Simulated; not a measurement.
**C4H9F3OTi: single-point calculation**

The run: single-point calculation of C4H9F3OTi (Ti(OtBu)F3), multiplicity 3. Method and program: UKS PBE-D4/def2-TZVP.

The geometry comes from this level: r2SCAN-D4/def2-SVP.

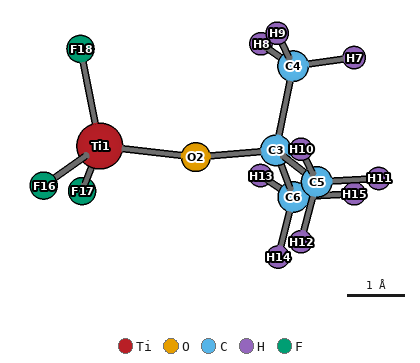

*The structure as given in the input (ball-and-stick view, seen at a tilt; atoms are numbered from 1 in the order of the input). Sticks mark near contacts.*

The input:
```yaml
crystal:
  periodic: [false, false, false]
  atoms:
    - {symbol: Ti, position_ang: [1.435893, -0.067381, -2.155753]}
    - {symbol: O, position_ang: [0.835580, -0.032144, -0.517492]}
    - {symbol: C, position_ang: [-0.193961, 0.010933, 0.482788]}
    - {symbol: C, position_ang: [-1.089412, -1.206854, 0.267606]}
    - {symbol: C, position_ang: [0.505549, -0.036430, 1.838203]}
    - {symbol: C, position_ang: [-0.961059, 1.316509, 0.288540]}
    - {symbol: H, position_ang: [-1.896609, -1.229224, 1.016159]}
    - {symbol: H, position_ang: [-1.544482, -1.179908, -0.734914]}
    - {symbol: H, position_ang: [-0.503583, -2.134290, 0.357175]}
    - {symbol: H, position_ang: [1.093037, -0.961767, 1.934684]}
    - {symbol: H, position_ang: [-0.234737, -0.003776, 2.652558]}
    - {symbol: H, position_ang: [1.186677, 0.820684, 1.948244]}
    - {symbol: H, position_ang: [-1.404224, 1.357362, -0.718800]}
    - {symbol: H, position_ang: [-0.286711, 2.178620, 0.405003]}
    - {symbol: H, position_ang: [-1.770164, 1.402773, 1.030369]}
    - {symbol: F, position_ang: [3.187640, -0.047633, -2.146699]}
    - {symbol: F, position_ang: [0.804292, 1.327047, -3.007812]}
    - {symbol: F, position_ang: [0.836295, -1.514519, -2.939871]}
basis:
  gaussian: {orbitals: def2-TZVP, initial_orbitals: start.molden}
magnetization: {spin_polarized: true, initial_magnetization: 2}
hamiltonian: {xc: pbe, dispersion: d4}
scf: {omitted_lower_state_checks: [starts]}
output: {orbitals: {seedname: orbitals}}
```

Run as:
```bash
dft run in.yaml --threads 4 --pin off --events-out ev --progress --plain --max-ram 4787MiB
```

The program's output:
```
Functional definition: PBE
  name "PBE"
  cite "Perdew, Burke & Ernzerhof, Phys. Rev. Lett. 77, 3865 (1996) doi:10.1103/PhysRevLett.77.3865"
  parent pbe
  parameter kappa = 0.804
  parameter beta = 0.06672455060314922
  exchange = pbe_x(kappa = kappa, mu = beta*pi^2/3)
  correlation = pbe_c(beta = beta)
these checks for a lower state are left out or cut short: starts
2148 factors; their error is unknown
mean field evaluation 1: about -37594.7763 eV, gradient 1.1e1 eV
mean field evaluation 2: about -37595.2369 eV, gradient 1.1e0 eV
mean field evaluation 4: about -37595.2195 eV, gradient 5.5e-1 eV
mean field evaluation 8: about -37595.2220 eV, gradient 4.6e-3 eV
mean field evaluation 16: about -37595.2220 eV, gradient 2.2e-5 eV
mean field -37595.22199710 eV, -1381.5989254367 hartree, gradient 5.7e-6 eV, S^2 2.002625; 0 other end points of the search recorded, 0 dependent functions left out
reference -37595.22207022 eV, -1381.5989281238 hartree; 46, 44 occupied and 301, 303 virtual orbitals, 2148 factors
Total energy: -37595.66600294 eV, -1381.6152423505 hartree
Checks for a lower state left out: starts
```

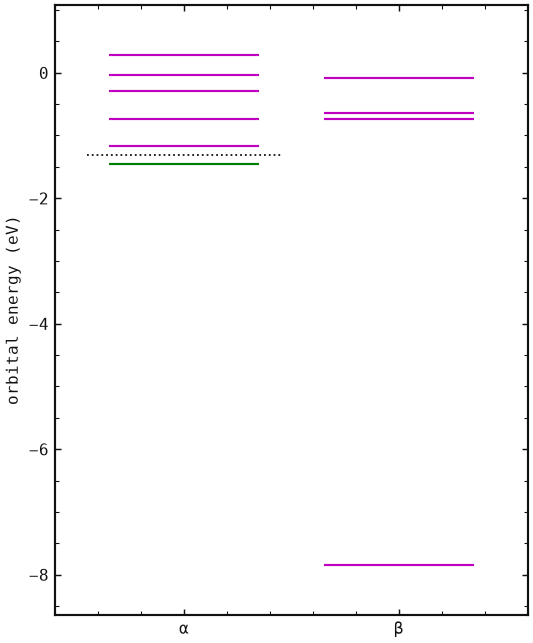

*Orbital energies near the frontier for α and β spins; the dotted line parts filled from empty levels, and levels within 0.02 eV of each other stand side by side.*

α: highest filled −1.45 eV, lowest empty −1.17 eV, 0.28 eV apart; β: highest filled −8.05 eV, lowest empty −7.84 eV, 0.21 eV apart.

Summary:

```tsv
quantity	value
outcome	converged
total energy	−37595.6660 eV
mean-field energy	−37595.2221 eV
dispersion energy	−0.4439 eV
⟨S²⟩	2.003
SCF solution under orbital rotations	stable
HOMO (either spin)	−1.45 eV
LUMO (either spin)	−7.84 eV
hardware	4 threads of Arm Neoverse V1, 23 GiB of memory available, shared host
wall time	38 s (CPU time 2.4 min)
peak memory	1.7 GiB
```
